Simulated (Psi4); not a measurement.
# A workflow on Li2 (lithium dimer)

Aim: a geometry optimisation (MP2/3-21G), then vibrational wavenumbers, then a single-point energy (SCS-MP2/aug-cc-pVDZ) of Li2 (lithium dimer). 

The results are computed with Psi4 1.11.

**The experiment to reproduce.**

Huber and Herzberg, Constants of Diatomic Molecules quotes, for the gas: bond length 2.6729 Å; harmonic wavenumber 351.43 cm⁻¹.

How close the calculation comes is told below.

## Step 1: The molecule

The species is Li2 (2 atoms), meant as a singlet with charge 0. SMILES: `[Li][Li]`. Geometry: the measured bond length. The run starts from this shape.

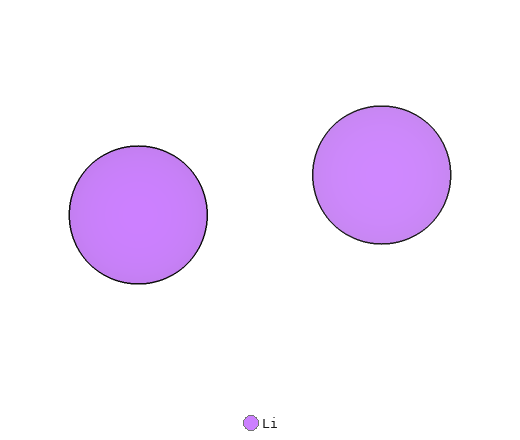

The structure, seen from a chosen angle (lithium purple).

## Step 2: A structure relaxation at MP2/3-21G (density fitting, density fitting for correlation) (run 1)

li2.xyz

```xyz
2
Li2
Li     0.000000     0.000000     0.000000
Li     0.000000     0.000000     2.672900
```

job.py

```python
import psi4

psi4.set_memory('1600 MB')
psi4.set_num_threads(1)
psi4.core.set_output_file('li2.out', False)

with open('li2.xyz') as f:
    atoms = ''.join(f.readlines()[2:])
molecule = psi4.geometry('0 1\n' + atoms + '')

psi4.set_options(dict(basis='3-21G', geom_maxiter=60, freeze_core=True))

energy_value = psi4.optimize('mp2')
print(f'mp2 energy: {energy_value:.10f} Eh')
print(molecule.to_string(dtype='xyz', units='Angstrom'))
```

Started as:

```bash
python job.py
```

li2.out:

```text
gradient() will perform analytic gradient computation.
    SCF Algorithm Type (re)set to DF.

   => Loading Basis Set <=

    Name: 3-21G
    Role: ORBITAL
    Keyword: BASIS

         ---------------------------------------------------------
                                   SCF
                              RHF Reference
                        1 Threads,   1525 MiB Core
         ---------------------------------------------------------

  ==> Geometry <==

    Molecular point group: d2h
    Full point group: D_inf_h

    Geometry (in Angstrom), charge = 0, multiplicity = 1:

       Center              X                  Y                   Z               Mass
    ------------   -----------------  -----------------  -----------------  -----------------
         LI           0.000000000000     0.000000000000    -1.336450000000     7.016003436600
         LI           0.000000000000     0.000000000000     1.336450000000     7.016003436600

  Running in d2h symmetry.

  Rotational constants: A = ************  B =      0.67262  C =      0.67262 [cm^-1]
  Rotational constants: A = ************  B =  20164.70997  C =  20164.70997 [MHz]
  Nuclear repulsion =    1.781808109555165

  Charge       = 0
  Multiplicity = 1
  Electrons    = 6
  Nalpha       = 3
  Nbeta        = 3

  ==> Algorithm <==

  SCF Algorithm Type is DF.
  DIIS enabled.
  MOM disabled.
  Fractional occupation disabled.
  Guess Type is SAD.
  Energy threshold   = 1.00e-10
  Density threshold  = 1.00e-10
  Integral threshold = 1.00e-12

  ==> Primary Basis <==

  Basis Set: 3-21G
    Blend: 3-21G
    Number of shells: 10
    Number of basis functions: 18
    Number of Cartesian functions: 18
    Spherical Harmonics?: false
    Max angular momentum: 1

   => Loading Basis Set <=

    Name: (3-21G AUX)
    Role: JKFIT
    Keyword: DF_BASIS_SCF

  ==> Integral Setup <==

  DFHelper Memory: AOs need 0.000 GiB; user supplied 1.118 GiB.
  SCF_SUBTYPE=INCORE selected. In-core MEM_DF algorithm will be used.
  Using in-core AOs.

  ==> MemDFJK: Density-Fitted J/K Matrices <==

    J tasked:                   Yes
    K tasked:                   Yes
    wK tasked:                   No
    Memory [MiB]:              1144
    Algorithm:                 Core
    Schwarz Cutoff:           1E-12
    Mask sparsity (%):       0.0000
    Fitting Condition:        1E-10

   => Auxiliary Basis Set <=

  Basis Set: (3-21G AUX)
    Blend: DEF2-UNIVERSAL-JKFIT
    Number of shells: 34
    Number of basis functions: 120
    Number of Cartesian functions: 120
    Spherical Harmonics?: false
    Max angular momentum: 3

  Minimum eigenvalue in the overlap matrix is 8.8351306493E-03.
  Reciprocal condition number of the overlap matrix is 2.7438888972E-03.
    Using symmetric orthogonalization.

  ==> Pre-Iterations <==

  SCF Guess: Superposition of Atomic Densities via on-the-fly atomic UHF (no occupation information).

   -------------------------
    Irrep   Nso     Nmo
   -------------------------
     Ag         5       5
     B1g        0       0
     B2g        2       2
     B3g        2       2
     Au         0       0
     B1u        5       5
     B2u        2       2
     B3u        2       2
   -------------------------
    Total      18      18
   -------------------------

  ==> Iterations <==

                           Total Energy        Delta E     RMS |[F,P]|

   @DF-RHF iter SAD:   -14.54923801057121   -1.45492e+01   0.00000e+00
   @DF-RHF iter   1:   -14.76611688309301   -2.16879e-01   3.58308e-03 DIIS/ADIIS
   @DF-RHF iter   2:   -14.76826555855000   -2.14868e-03   9.74955e-04 DIIS/ADIIS
   @DF-RHF iter   3:   -14.76860219382142   -3.36635e-04   3.89036e-04 DIIS/ADIIS
   @DF-RHF iter   4:   -14.76865739048038   -5.51967e-05   3.23325e-05 DIIS
   @DF-RHF iter   5:   -14.76865774596203   -3.55482e-07   4.43789e-06 DIIS
   @DF-RHF iter   6:   -14.76865775289275   -6.93072e-09   5.96368e-07 DIIS
   @DF-RHF iter   7:   -14.76865775301700   -1.24246e-10   3.63568e-08 DIIS
   @DF-RHF iter   8:   -14.76865775301760   -6.00409e-13   9.06967e-10 DIIS
   @DF-RHF iter   9:   -14.76865775301761   -1.06581e-14   6.29192e-11 DIIS
  Energy and wave function converged.

  ==> Post-Iterations <==

    Orbital Energies [Eh]
    ---------------------

    Doubly Occupied:

       1Ag    -2.425974     1B1u   -2.425882     2Ag    -0.179894

    Virtual:

       2B1u    0.010335     1B3u    0.034077     1B2u    0.034077
       3Ag     0.048999     1B2g    0.075491     1B3g    0.075491
       3B1u    0.106374     4Ag     0.174031     2B3u    0.203214
       2B2u    0.203214     5Ag     0.207346     4B1u    0.240600
       2B2g    0.258382     2B3g    0.258382     5B1u    0.423099

    Final Occupation by Irrep:
             Ag   B1g   B2g   B3g    Au   B1u   B2u   B3u
    DOCC [     2,    0,    0,    0,    0,    1,    0,    0 ]
    NA   [     2,    0,    0,    0,    0,    1,    0,    0 ]
    NB   [     2,    0,    0,    0,    0,    1,    0,    0 ]

  @DF-RHF Final Energy:   -14.76865775301761

   => Energetics <=

    Nuclear Repulsion Energy =              1.7818081095551650
    One-Electron Energy =                 -23.0374309000254769
    Two-Electron Energy =                   6.4869650374527019
    Total Energy =                        -14.7686577530176102

Computation Completed

Properties will be evaluated at   0.000000,   0.000000,   0.000000 [a0]

Properties computed using the SCF density matrix

 Multipole Moments:

[... 5 lines left out ...]
 Dipole X            :          0.0000000            0.0000000            0.0000000
[... 63 lines left out ...]
  Reference energy  =  -14.768657753017610
[... 37 lines left out ...]
    CGRSolver converged.
[... 23 lines left out ...]
	 Same-Spin Energy          =       0.0000000000000000 [Eh]
[... 2 lines left out ...]
	 Total Energy              =     -14.7842089410706983 [Eh]
[... 7 lines left out ...]
	 SCS Correlation Energy    =      -0.0186614256637060 [Eh]
[... 37 lines left out ...]
	Measures of convergence in internal coordinates in au.
[... 107 lines left out ...]
                           Total Energy        Delta E     RMS |[F,P]|
[... 3 lines left out ...]
   @DF-RHF iter   2:   -14.76913158352980   -3.59212e-06   2.99175e-05 DIIS
[... 2 lines left out ...]
   @DF-RHF iter   5:   -14.76913184374712   -4.59886e-10   2.34682e-07 DIIS
[... 2 lines left out ...]
   @DF-RHF iter   8:   -14.76913184377066    3.55271e-15   6.53103e-11 DIIS
[... 10 lines left out ...]
  @DF-RHF Final Energy:   -14.76913184377066
[... 5 lines left out ...]
    Two-Electron Energy =                   6.4375989543246988
[... 16 lines left out ...]
 Dipole Y            :          0.0000000            0.0000000            0.0000000
[... 28 lines left out ...]
             Iter  Converged  Remaining    Residual
[... 24 lines left out ...]
	 Reference Energy          =     -14.7691318437706585 [Eh]
[... 2 lines left out ...]
	 Opposite-Spin Energy      =      -0.0154378471464003 [Eh]
[... 7 lines left out ...]
	 SCS Same-Spin Energy      =       0.0000000000000000 [Eh]
[... 2 lines left out ...]
	 SCS Total Energy          =     -14.7876572603463394 [Eh]
[... 41 lines left out ...]
	   Step    Total Energy     Delta E     Max Force     RMS Force      Max Disp      RMS Disp
[... 66 lines left out ...]
   @DF-RHF iter   0:   -14.76631453801841   -1.47663e+01   1.03670e-03
[... 2 lines left out ...]
   @DF-RHF iter   3:   -14.76924916361492   -8.44647e-08   3.98271e-06 DIIS
[... 2 lines left out ...]
   @DF-RHF iter   6:   -14.76924916793499   -7.27596e-12   1.97229e-09 DIIS
[... 2 lines left out ...]
  Energy and wave function converged.
[... 13 lines left out ...]
    Nuclear Repulsion Energy =              1.7090769511201052
[... 2 lines left out ...]
    Total Energy =                        -14.7692491679349871
[... 16 lines left out ...]
 Dipole Z            :          0.0000000            0.0000000            0.0000000
[... 34 lines left out ...]
    CGRSolver converged.
[... 16 lines left out ...]
	 Same-Spin Energy          =       0.0000000000000000 [Eh]
[... 2 lines left out ...]
	 Total Energy              =     -14.7846296966571717 [Eh]
[... 7 lines left out ...]
	 SCS Correlation Energy    =      -0.0184566344666219 [Eh]
[... 37 lines left out ...]
	Measures of convergence in internal coordinates in au.
[... 69 lines left out ...]
                           Total Energy        Delta E     RMS |[F,P]|
[... 3 lines left out ...]
   @DF-RHF iter   2:   -14.76925640847096   -1.67673e-08   2.06822e-06 DIIS
[... 2 lines left out ...]
   @DF-RHF iter   5:   -14.76925640973680   -2.31815e-12   1.51211e-08 DIIS
[... 2 lines left out ...]
  Energy and wave function converged.
[... 1 line left out ...]
  ==> Post-Iterations <==

    Orbital Energies [Eh]
    ---------------------

    Doubly Occupied:

       1B1u   -2.428250     1Ag    -2.428140     2Ag    -0.177673

    Virtual:

       2B1u    0.008856     1B3u    0.034509     1B2u    0.034509
       3Ag     0.048013     1B2g    0.074517     1B3g    0.074517
       3B1u    0.105589     4Ag     0.176142     2B2u    0.205788
       2B3u    0.205788     5Ag     0.205788     4B1u    0.239175
       2B2g    0.254369     2B3g    0.254369     5B1u    0.402099

    Final Occupation by Irrep:
             Ag   B1g   B2g   B3g    Au   B1u   B2u   B3u
    DOCC [     2,    0,    0,    0,    0,    1,    0,    0 ]
    NA   [     2,    0,    0,    0,    0,    1,    0,    0 ]
    NB   [     2,    0,    0,    0,    0,    1,    0,    0 ]

  @DF-RHF Final Energy:   -14.76925640973690

   => Energetics <=

    Nuclear Repulsion Energy =              1.7061253610357974
    One-Electron Energy =                 -22.8826379127192716
    Two-Electron Energy =                   6.4072561419465739
    Total Energy =                        -14.7692564097368990

Computation Completed

Properties will be evaluated at   0.000000,   0.000000,   0.000000 [a0]

Properties computed using the SCF density matrix

 Multipole Moments:

 ------------------------------------------------------------------------------------
     Multipole            Electronic (a.u.)      Nuclear  (a.u.)        Total (a.u.)
 ------------------------------------------------------------------------------------

 L = 1.  Multiply by 2.5417464519 to convert [e a0] to [Debye]
 Dipole X            :          0.0000000            0.0000000            0.0000000
 Dipole Y            :          0.0000000            0.0000000            0.0000000
 Dipole Z            :          0.0000000            0.0000000            0.0000000
 Magnitude           :                                                    0.0000000

 ------------------------------------------------------------------------------------

	total time  =          0 seconds =       0.00 minutes

  //>>>>>>>>>>>>>>>>>>>>>>>>>>>>>>>>>>>//
  //               DFMP2               //
  //<<<<<<<<<<<<<<<<<<<<<<<<<<<<<<<<<<<//

  ==> Geometry <==

    Molecular point group: d2h
    Full point group: D_inf_h

    Geometry (in Angstrom), charge = 0, multiplicity = 1:

       Center              X                  Y                   Z               Mass
    ------------   -----------------  -----------------  -----------------  -----------------
         LI           0.000000000000     0.000000000000    -1.395734160220     7.016003436600
         LI           0.000000000000     0.000000000000     1.395734160220     7.016003436600

  Nuclear repulsion =    1.706125361035797
  Reference energy  =  -14.769256409736899

  => Iterations <=

             Iter  Converged  Remaining    Residual
  CGR           1          0          1   3.490E-02
  CGR           2          0          1   5.293E-03
  CGR           3          0          1   5.742E-04
  CGR           4          0          1   2.086E-05
  CGR           5          1          0   2.009E-07

    CGRSolver converged.

   => Auxiliary Basis Set <=

  Basis Set: (3-21G AUX)
    Blend: DEF2-UNIVERSAL-JKFIT
    Number of shells: 34
    Number of basis functions: 120
    Number of Cartesian functions: 120
    Spherical Harmonics?: false
    Max angular momentum: 3

	-----------------------------------------------------------
	 ==================> DF-MP2 Energies <====================
	-----------------------------------------------------------
	 Reference Energy          =     -14.7692564097368990 [Eh]
	 Singles Energy            =      -0.0000000000000000 [Eh]
	 Same-Spin Energy          =       0.0000000000000000 [Eh]
	 Opposite-Spin Energy      =      -0.0153740894297755 [Eh]
	 Correlation Energy        =      -0.0153740894297755 [Eh]
	 Total Energy              =     -14.7846304991666742 [Eh]
	-----------------------------------------------------------
	 ================> DF-SCS-MP2 Energies <==================
	-----------------------------------------------------------
	 SCS Same-Spin Scale       =       0.3333333333333333 [-]
	 SCS Opposite-Spin Scale   =       1.2000000000000000 [-]
	 SCS Same-Spin Energy      =       0.0000000000000000 [Eh]
	 SCS Opposite-Spin Energy  =      -0.0184489073157306 [Eh]
	 SCS Correlation Energy    =      -0.0184489073157306 [Eh]
	 SCS Total Energy          =     -14.7877053170526302 [Eh]
	-----------------------------------------------------------

  -Total Gradient:
     Atom            X                  Y                   Z
    ------   -----------------  -----------------  -----------------
       1       -0.000000000000     0.000000000000     0.000017983560
       2        0.000000000000     0.000000000000    -0.000017983560

	total time  =          0 seconds =       0.00 minutes

    			-----------------------------------------

    			 OPTKING 3.0: for geometry optimizations

    			        with contributions from

    			-----------------------------------------

	                            ===> Fragment 1 <==

	 Z (Atomic Numbers)          Masses                          Geom
	       3.000000             7.016003          0.00000000  0.00000000 -2.63755531
	       3.000000             7.016003          0.00000000  0.00000000  2.63755531

	 - Coordinate -           - BOHR/RAD -       - ANG/DEG -
	 R(1,2)           =         5.275111           2.791468

	        --- Internal Coordinate Step in ANG or DEG, aJ/ANG or AJ/DEG ---
	-------------------------------------------------------------------------------
	           Coordinate      Previous         Force          Change          New
	           ----------      --------        ------          ------        ------
	               R(1,2)       2.79147        0.00015        0.00055       2.79202
	-------------------------------------------------------------------------------

	                                 ==> Convergence Check <==

	Measures of convergence in internal coordinates in au.

	Criteria marked as inactive (o), active & met (*), and active & unmet ( ).

	----------------------------------------------------------------------------------------------
	   Step    Total Energy     Delta E     Max Force     RMS Force      Max Disp      RMS Disp
	----------------------------------------------------------------------------------------------
	  Convergence Criteria     1.00e-06 *    3.00e-04 *             o    1.20e-03 *             o
	----------------------------------------------------------------------------------------------
	     4     -14.78463050   -8.03e-07 *    1.80e-05 *    1.80e-05 o    1.04e-03 *    1.04e-03 o  ~
	----------------------------------------------------------------------------------------------

Next Geometry in Ang
	Fragment 1 (Ang)

	   Li   0.0000000000   0.0000000000  -1.3960090493
	   Li   0.0000000000   0.0000000000   1.3960090493

    Final optimized geometry and variables:
    Molecular point group: d2h
    Full point group: D_inf_h

    Geometry (in Angstrom), charge = 0, multiplicity = 1:

    LI           0.000000000000     0.000000000000    -1.395734160220
    LI           0.000000000000     0.000000000000     1.395734160220

[set-up sections that repeat, and orbital energies of the middle runs, are left out above]
```

On the terminal:

```text
Some dependencies such as QCElemental have not yet finished migration to pydantic v2. If issues are encountered please downgrade pydantic or upgrade QCElemental as appropriate
Optimizer: Optimization complete!
mp2 energy: -14.7846304992 Eh
2
0 1 Li2
Li                    0.000000000000     0.000000000000    -1.395734160220
Li                    0.000000000000     0.000000000000     1.395734160220
```

It took 4.2 s on 1 thread of Intel Xeon Platinum 8259CL at 2.50GHz (Skylake/Cascade Lake), shared host; peak memory 0.2 GiB.

Steps, from the record of the run:

| step | energy from the first frame kept (eV) | largest force (eV/Å) |
| --- | --- | --- |
| 0 | 0.0000 | 0.2004 |
| 1 | -0.0098 | 0.0724 |
| 2 | -0.0114 | 0.0081 |
| 3 | -0.0115 | 0.0009 |

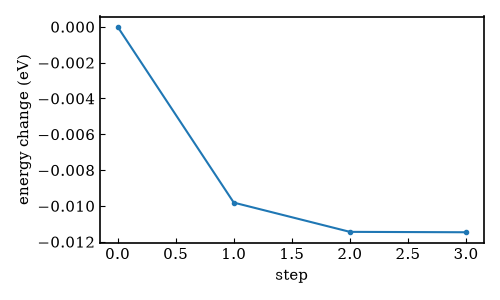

Energy along the run.

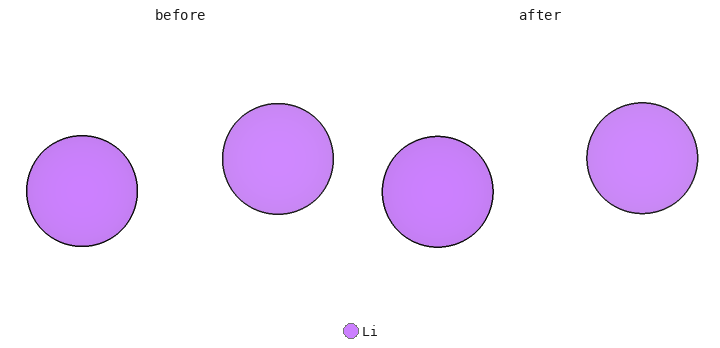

Before and after, at one scale.

After the run. Bond lengths: Li1–Li2 2.791 Å.

[end of part 1 of 2]
